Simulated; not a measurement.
# Formation energy of Cl_O in SiO₂

Cl on an O site (Cl_O) in SiO₂ (P3₂21), in a supercell of 72 atoms. The energies are PBE results of an electronic-structure code. Formation energies are given with chemical potentials of the pure elements. For O that is the O-rich limit. Other conditions shift all charge states alike, by an amount that depends on the compounds of Cl too. Each straight piece belongs to one charge state, whose charge is the slope; dots mark the transition levels.

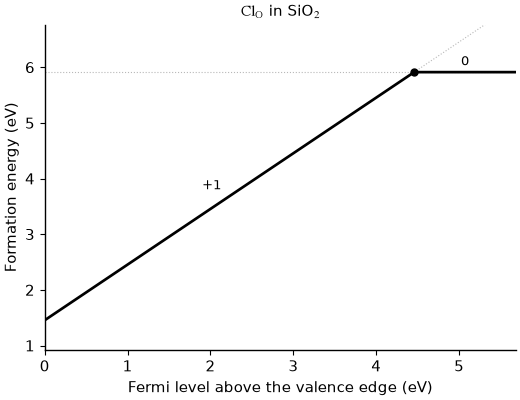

From the valence edge to the conduction edge the lowest charge state goes +1 → 0. The transition level is ε(+1/0) = 4.46 eV above the valence edge.

Charge states from +1 to 0 were run. The corrections for finite cell size reach 0.53 eV. The gap of 5.68 eV is that of PBE, which is as a rule too small; with a hybrid functional levels can move by an eV or more too. The chemical potential of Cl is that of the pure element; where a compound with the host's elements holds it more firmly, the true limit is lower, which raises all these energies alike and leaves the levels alone.

Values given without a source come from calculations.

Wall times in the study that this comes from, which may hold more runs than are used here, all on 4 threads of Arm Neoverse V2, shared host:

| run | level | formula | atoms | charge | k-mesh | cutoff | wall time |
| --- | --- | --- | --- | --- | --- | --- | --- |
| relaxation of atoms | PBE, spin-polarised | Si24ClO47 | 72 | 0 | 1×1×1 | 420 eV | 5.9 min |
| relaxation of atoms | PBE | Si24ClO47 | 72 | +1 | 1×1×1 | 420 eV | 50 s |
| relaxation of atoms | PBE | SiO2 | 18 | 0 | 2×2×1 | 420 eV | 1.4 s |
| SCF and fields at the nuclei, from a saved state | PBE, spin-polarised | Si24ClO47 | 72 | 0 | 1×1×1 | 420 eV | 17 s |
| SCF, from a saved state | PBE | Si24ClO47 | 72 | +1 | 1×1×1 | 420 eV | 5.7 s |
| SCF, from a saved state | PBE, spin-polarised | Si24ClO47 | 72 | 0 | 1×1×1 | 420 eV | 19 s |
| SCF | PBE | SiO2 | 18 | 0 | 2×2×1 | 420 eV | 1 s |
| SCF and bands | PBE | SiO2 | 9 | 0 | 7×7×5 | 420 eV | 16 s |
| place-levels (post-processing) | PBE | Si24ClO47 | 72 | 0 | – | – | 0.19 s |

Each time is that of one step. Some steps read the files of earlier runs, which need not all be listed here.
